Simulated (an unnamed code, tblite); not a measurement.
# The cluster Cr₃P₃: which spin state is lowest

Aim: set other spin states of the cluster Cr₃P₃ against its doublet, on many levels of theory.

Computed with the unnamed code, Gaussian basis. Level: as each input shows.

The runs, in order: quartet, relaxed (GFN1-xTB, GFN2-xTB, PBE0-D4/def2-TZVP, PBE-D4/def2-TZVP, r2SCAN-D4/def2-TZVP, r2SCAN0-D4/def2-TZVP, B2PLYP/def2-TZVP, B97M-V/def2-TZVP, PBE+10HF/def2-SVP, PBE+15HF/def2-SVP, PBE+40HF/def2-SVP, MP2/def2-TZVP); sextet, relaxed (GFN1-xTB, GFN2-xTB, PBE0-D4/def2-TZVP, PBE-D4/def2-TZVP, r2SCAN-D4/def2-TZVP, r2SCAN0-D4/def2-TZVP, B2PLYP/def2-TZVP, B97M-V/def2-TZVP, PBE+10HF/def2-SVP, PBE+15HF/def2-SVP, PBE+40HF/def2-SVP, MP2/def2-TZVP); the doublet's energies come from earlier runs.

1 further run of the same task is left out (set aside as unsound or not needed).

## 1. The structure

The doublet was relaxed beforehand with PBE0-D4/def2-SVP. At that level it is the lowest of the isomers that a small search found.

6 atoms, charge 0, spin multiplicity 2.

Atoms are counted from 1 here; the program's logs count them from 0.

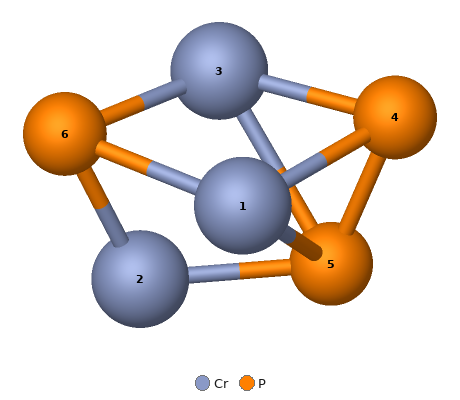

The structure; chromium light blue, phosphorus orange; atoms are numbered from 1 in the order of the file.

No spin-orbit coupling is included.

## 2. Relaxing the quartet

in.yaml

```yaml
crystal:
  periodic: [false, false, false]
  atoms:
    - {symbol: Cr, position_ang: [-0.590697, 1.243715, 0.722107]}
    - {symbol: Cr, position_ang: [0.130204, -1.231790, 1.227549]}
    - {symbol: Cr, position_ang: [-0.284044, -0.630903, -1.321479]}
    - {symbol: P, position_ang: [0.926634, 1.388628, -1.234900]}
    - {symbol: P, position_ang: [1.732584, 0.071329, 0.252649]}
    - {symbol: P, position_ang: [-1.914671, -0.840981, 0.354075]}
basis:
  gaussian: {orbitals: def2-SVP}
magnetization: {spin_polarized: true, initial_magnetization: 3}
hamiltonian: {xc: pbe0, dispersion: d4}
scf: {lower_state_search: "off"}
output: {orbitals: {seedname: orbitals}}
relax: {f_tol: 0.02, max_steps: 100}
```

The run is started by

```sh
> dft run in.yaml --threads 4 --pin off --events-out ev --progress --plain --max-ram 8704MiB
```

Log, shortened:

```text
Functional definition: PBE0
  name "PBE0"
  cite "Adamo & Barone, J. Chem. Phys. 110, 6158 (1999) doi:10.1063/1.478522"
  cite "Perdew, Burke & Ernzerhof, Phys. Rev. Lett. 77, 3865 (1996) doi:10.1103/PhysRevLett.77.3865"
  parent pbe
[...]
1759 factors; integrals over basis functions are off by at most 3.6e-4 eV
[...]
mean field -113083.96366489 eV, -4155.7590136210 hartree, gradient 2.8e-6 eV, S^2 8.974139; 0 other end points of the search recorded, 0 dependent functions left out
[...]
reference -113083.96371269 eV, -4155.7590153779 hartree; 60, 57 occupied and 87, 90 virtual orbitals, 1759 factors
[...]
Total energy: -113084.87790980 eV, -4155.7926115017 hartree
Atom 0 at    -0.611180     1.249955     0.580211 Å, force    -0.014580    -0.000068    -0.010379 eV/Å
Atom 1 at     0.173695    -1.469852     1.204055 Å, force     0.008147    -0.003480    -0.009560 eV/Å
Atom 2 at    -0.259959    -0.718177    -1.381228 Å, force    -0.005459     0.003469     0.006648 eV/Å
Atom 3 at     0.935991     1.458381    -1.202774 Å, force    -0.001003     0.006078    -0.008926 eV/Å
Atom 4 at     1.671538     0.164339     0.312415 Å, force     0.009573    -0.012320     0.017462 eV/Å
Atom 5 at    -1.910075    -0.684648     0.487322 Å, force     0.003322     0.006321     0.004755 eV/Å
Dipole moment:     0.090790    -0.315482     0.133974 e Å
Checks for a lower state left out: stability, starts, cluster_reference, orbital_swaps, neighbouring_geometries, increment
```

Wall time 48 s (4 threads of Arm Neoverse V2, shared host); peak memory 0.82 GiB.

The steps of the relaxation:

```csv
step,energy from step 1 (eV),largest force component (eV/Å)
1,0.0000,1.5587
2,-0.3596,0.5032
3,-0.4393,0.1768
4,-0.4465,0.0843
5,-0.4487,0.0175
```

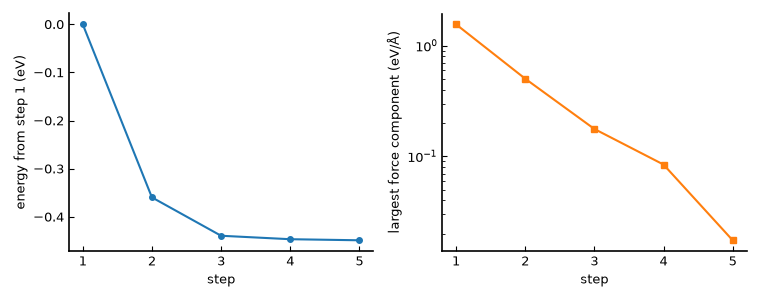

Energy and largest force along the relaxation.

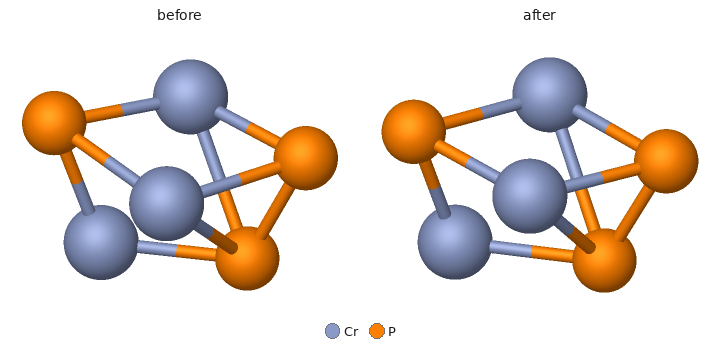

Before and after, at one scale.

Close pairs (by a distance rule), those that changed most:

```
   bond  before (Å)  after (Å)  change (Å)
Cr1–Cr2       2.627      2.899      +0.271
 Cr1–P6       2.497      2.332      -0.165
 Cr3–P6       2.347      2.493      +0.146
 Cr3–P4       2.356      2.490      +0.134
 Cr1–P4       2.481      2.370      -0.111
 Cr2–P5       2.284      2.389      +0.105
 Cr1–P5       2.644      2.542      -0.102
 Cr2–P6       2.258      2.339      +0.082
```

## 3. Quartet, first pass, PBE-D4/def2-SVP

start.molden holds the orbitals of an earlier run on this state, given as this run's starting guess.

in.yaml

```yaml
crystal:
  periodic: [false, false, false]
  atoms:
    - {symbol: Cr, position_ang: [-0.611180, 1.249955, 0.580211]}
    - {symbol: Cr, position_ang: [0.173695, -1.469852, 1.204055]}
    - {symbol: Cr, position_ang: [-0.259959, -0.718177, -1.381228]}
    - {symbol: P, position_ang: [0.935991, 1.458381, -1.202774]}
    - {symbol: P, position_ang: [1.671538, 0.164339, 0.312415]}
    - {symbol: P, position_ang: [-1.910075, -0.684648, 0.487322]}
basis:
  gaussian: {orbitals: def2-SVP, initial_orbitals: start.molden}
magnetization: {spin_polarized: true, initial_magnetization: 3}
hamiltonian: {xc: pbe, dispersion: d4}
output: {orbitals: {seedname: orbitals}}
```

The command is unchanged.

Log, shortened:

```text
Functional definition: PBE
  name "PBE"
  cite "Perdew, Burke & Ernzerhof, Phys. Rev. Lett. 77, 3865 (1996) doi:10.1103/PhysRevLett.77.3865"
  parent pbe
[...]
1812 factors; their error is unknown
[...]
mean field -113081.48960984 eV, -4155.6680937749 hartree, gradient 3.1e-5 eV, S^2 8.228928; 13 other end points of the search recorded, 0 dependent functions left out
reference -113081.48967157 eV, -4155.6680960437 hartree; 60, 57 occupied and 87, 90 virtual orbitals, 1812 factors
Total energy: -113082.04133016 eV, -4155.6883691230 hartree
```

It took 53 s on 4 threads of Arm Neoverse V2, shared host; peak memory 0.58 GiB.

From the report: HOMO -3.95 eV, LUMO -3.50 eV (over both spins); ⟨S²⟩ 8.229 (pure: 3.75); the next solution that the search met lies 0.039 eV higher. Doubts: spin contamination.

## 4. Quartet, GFN1-xTB

Tight binding, by tblite at 300 K electronic temperature and without a spin-polarisation term:

```python
tblite.interface.Calculator('GFN1-xTB', numbers, positions, charge=0, uhf=3).singlepoint()
```

Energy -362.8868 eV.

## 5. Quartet, GFN2-xTB

Tight binding, by tblite at 300 K electronic temperature and without a spin-polarisation term:

```python
tblite.interface.Calculator('GFN2-xTB', numbers, positions, charge=0, uhf=3).singlepoint()
```

Energy -362.7555 eV.

## 6. Quartet, PBE0-D4/def2-TZVP

Changes to in.yaml since step 3:

```diff
@@ -10,5 +10,6 @@
 basis:
-  gaussian: {orbitals: def2-SVP, initial_orbitals: start.molden}
+  gaussian: {orbitals: def2-TZVP, initial_orbitals: start.molden}
 magnetization: {spin_polarized: true, initial_magnetization: 3}
-hamiltonian: {xc: pbe, dispersion: d4}
+hamiltonian: {xc: pbe0, dispersion: d4}
+scf: {omitted_lower_state_checks: [starts]}
 output: {orbitals: {seedname: orbitals}}
```

Same command.

Log, shortened:

```text
Functional definition: PBE0
  name "PBE0"
  cite "Adamo & Barone, J. Chem. Phys. 110, 6158 (1999) doi:10.1063/1.478522"
  cite "Perdew, Burke & Ernzerhof, Phys. Rev. Lett. 77, 3865 (1996) doi:10.1103/PhysRevLett.77.3865"
  parent pbe
[...]
1914 factors; integrals over basis functions are off by at most 4.7e-4 eV
[...]
mean field -113105.64110090 eV, -4156.5556447009 hartree, gradient 2.6e-5 eV, S^2 8.978583; 0 other end points of the search recorded, 0 dependent functions left out
reference -113105.64113551 eV, -4156.5556459728 hartree; 60, 57 occupied and 186, 189 virtual orbitals, 1914 factors
Total energy: -113106.11164076 eV, -4156.5729367221 hartree
Checks for a lower state left out: starts
```

Wall time 25 s (4 threads of Arm Neoverse V2, shared host); peak memory 1.3 GiB.

HOMO -5.27 eV, LUMO -3.00 eV (over both spins); ⟨S²⟩ 8.979 (pure: 3.75). Doubts: spin contamination.

## 7. Quartet, PBE-D4/def2-TZVP

Changes to in.yaml since step 6:

```diff
@@ -12,3 +12,3 @@
 magnetization: {spin_polarized: true, initial_magnetization: 3}
-hamiltonian: {xc: pbe0, dispersion: d4}
+hamiltonian: {xc: pbe, dispersion: d4}
 scf: {omitted_lower_state_checks: [starts]}
```

Launched as before.

Log, shortened:

```text
Functional definition: PBE
  name "PBE"
  cite "Perdew, Burke & Ernzerhof, Phys. Rev. Lett. 77, 3865 (1996) doi:10.1103/PhysRevLett.77.3865"
  parent pbe
[...]
2097 factors; their error is unknown
[...]
mean field -113103.19463764 eV, -4156.4657388343 hartree, gradient 2.0e-5 eV, S^2 8.183455; 0 other end points of the search recorded, 0 dependent functions left out
reference -113103.19468286 eV, -4156.4657404964 hartree; 60, 57 occupied and 186, 189 virtual orbitals, 2097 factors
Total energy: -113103.74634145 eV, -4156.4860135757 hartree
Checks for a lower state left out: starts
```

It took 11 s on 4 threads of Arm Neoverse V2, shared host; peak memory 0.6 GiB.

From the report: HOMO -4.22 eV, LUMO -3.76 eV (over both spins); ⟨S²⟩ 8.183 (pure: 3.75). Doubts: spin contamination.

## 8. Quartet, r2SCAN-D4/def2-TZVP

Changes to in.yaml since step 7:

```diff
@@ -12,3 +12,3 @@
 magnetization: {spin_polarized: true, initial_magnetization: 3}
-hamiltonian: {xc: pbe, dispersion: d4}
+hamiltonian: {xc: r2scan, dispersion: d4}
 scf: {omitted_lower_state_checks: [starts]}
```

Launched as before.

Log, shortened:

```text
Functional definition: r2SCAN
  name "r2SCAN"
  cite "Furness, Kaplan, Ning, Perdew & Sun, J. Phys. Chem. Lett. 11, 8208 (2020) doi:10.1021/acs.jpclett.0c02405"
  cite "Furness, Kaplan, Ning, Perdew & Sun, J. Phys. Chem. Lett. 11, 9248 (2020) doi:10.1021/acs.jpclett.0c03077"
  parent r2scan
[...]
2097 factors; their error is unknown
[...]
mean field -113130.41055084 eV, -4157.4659051970 hartree, gradient 2.4e-5 eV, S^2 8.669786; 0 other end points of the search recorded, 0 dependent functions left out
reference -113130.41057607 eV, -4157.4659061240 hartree; 60, 57 occupied and 186, 189 virtual orbitals, 2097 factors
Total energy: -113130.51511417 eV, -4157.4697478285 hartree
Checks for a lower state left out: starts
```

Run time: 27 s. Hardware: 4 threads of Arm Neoverse V2, shared host; peak memory 0.72 GiB.

HOMO -4.37 eV, LUMO -3.70 eV (over both spins); ⟨S²⟩ 8.670 (pure: 3.75). Doubts: spin contamination.

## 9. Quartet, r2SCAN0-D4/def2-TZVP

Changes to in.yaml since step 8:

```diff
@@ -12,3 +12,3 @@
 magnetization: {spin_polarized: true, initial_magnetization: 3}
-hamiltonian: {xc: r2scan, dispersion: d4}
+hamiltonian: {xc: {name: r2SCAN0}, dispersion: d4}
 scf: {omitted_lower_state_checks: [starts]}
```

Launched as before.

Log, shortened:

```text
Functional definition: r2SCAN0
  name "r2SCAN0"
  cite "Bursch, Neugebauer, Ehlert & Grimme, J. Chem. Phys. 156, 134105 (2022) doi:10.1063/5.0086040"
  cite "Furness, Kaplan, Ning, Perdew & Sun, J. Phys. Chem. Lett. 11, 8208 (2020) doi:10.1021/acs.jpclett.0c02405"
  cite "Furness, Kaplan, Ning, Perdew & Sun, J. Phys. Chem. Lett. 11, 9248 (2020) doi:10.1021/acs.jpclett.0c03077"
  parent r2scan
[...]
1914 factors; integrals over basis functions are off by at most 4.7e-4 eV
[...]
mean field -113126.72212290 eV, -4157.3303579703 hartree, gradient 2.6e-5 eV, S^2 9.183206; 0 other end points of the search recorded, 0 dependent functions left out
reference -113126.72214239 eV, -4157.3303586867 hartree; 60, 57 occupied and 186, 189 virtual orbitals, 1914 factors
Total energy: -113126.86029997 eV, -4157.3354358837 hartree
Checks for a lower state left out: starts
```

Run time: 34 s. Hardware: 4 threads of Arm Neoverse V2, shared host; peak memory 1.4 GiB.

From the report: HOMO -5.40 eV, LUMO -2.96 eV (over both spins); ⟨S²⟩ 9.183 (pure: 3.75). Doubts: spin contamination.

## 10. Quartet, B2PLYP/def2-TZVP

Changes to in.yaml since step 9:

```diff
@@ -12,4 +12,3 @@
 magnetization: {spin_polarized: true, initial_magnetization: 3}
-hamiltonian: {xc: {name: r2SCAN0}, dispersion: d4}
+hamiltonian: {xc: {name: B2PLYP}}
 scf: {omitted_lower_state_checks: [starts]}
-output: {orbitals: {seedname: orbitals}}
```

Launched as before.

Log, shortened:

```text
Functional definition: B2PLYP
  name "B2PLYP"
  cite "Grimme, J. Chem. Phys. 124, 034108 (2006) doi:10.1063/1.2148954"
  cite "Becke, Phys. Rev. A 38, 3098 (1988) doi:10.1103/PhysRevA.38.3098"
  cite "Lee, Yang & Parr, Phys. Rev. B 37, 785 (1988) doi:10.1103/PhysRevB.37.785"
[...]
1914 factors; integrals over basis functions are off by at most 4.7e-4 eV
[...]
mean field -113091.35944417 eV, -4156.0308034967 hartree, gradient 2.6e-6 eV, S^2 9.347491; 0 other end points of the search recorded, 0 dependent functions left out
30 core orbitals not correlated: weight in the atoms' cores, before any rotation towards them, 1.000 or more for the frozen orbitals, at most 0.000 for the correlated occupied ones
reference -113091.35959708 eV, -4156.0308091159 hartree; 30, 27 occupied and 186, 189 virtual orbitals, 1914 factors
second order -56.15552753 eV of doubles, -0.00000000 eV of singles
Total energy: -113106.52158951 eV, -4156.5880020606 hartree
Checks for a lower state left out: starts
```

Run time: 38 s. Hardware: 4 threads of Arm Neoverse V2, shared host; peak memory 1.4 GiB.

From the report: ⟨S²⟩ 9.347 (pure: 3.75). Doubts: spin contamination.

## 11. Quartet, B97M-V/def2-TZVP

Changes to in.yaml since step 10:

```diff
@@ -12,3 +12,4 @@
 magnetization: {spin_polarized: true, initial_magnetization: 3}
-hamiltonian: {xc: {name: B2PLYP}}
+hamiltonian: {xc: {name: B97M-V}}
 scf: {omitted_lower_state_checks: [starts]}
+output: {orbitals: {seedname: orbitals}}
```

Same command.

Log, shortened:

```text
Functional definition: B97M-V
  name "B97M-V"
  cite "Mardirossian & Head-Gordon, J. Chem. Phys. 142, 074111 (2015) doi:10.1063/1.4907719"
  cite "Becke, J. Chem. Phys. 107, 8554 (1997) doi:10.1063/1.475007"
  cite "Vydrov & Van Voorhis, J. Chem. Phys. 133, 244103 (2010) doi:10.1063/1.3521275"
  # Of w^i u^j: cxij and so on, Table III.
[...]
  gx(w, u) = cx00 + cx01*u + cx02*u^2 + (cx10 + cx11*u)*w
[...]
      + integral(e_c_pw_mod_opposite_spin*gos(b97_w_opposite, b97_u_opposite)) + vv10(b, c)
[...]
2097 factors; their error is unknown
[...]
mean field -113106.55174120 eV, -4156.5891101149 hartree, gradient 2.1e-5 eV, S^2 8.671758; 0 other end points of the search recorded, 0 dependent functions left out
reference -113106.55180729 eV, -4156.5891125436 hartree; 60, 57 occupied and 186, 189 virtual orbitals, 2097 factors
Total energy: -113106.55180729 eV, -4156.5891125436 hartree
Checks for a lower state left out: starts
```

It took 32 s on 4 threads of Arm Neoverse V2, shared host; peak memory 0.96 GiB.

From the report: HOMO -4.36 eV, LUMO -3.75 eV (over both spins); ⟨S²⟩ 8.672 (pure: 3.75). Doubts: spin contamination.

(Continued in part 2 of 3.)
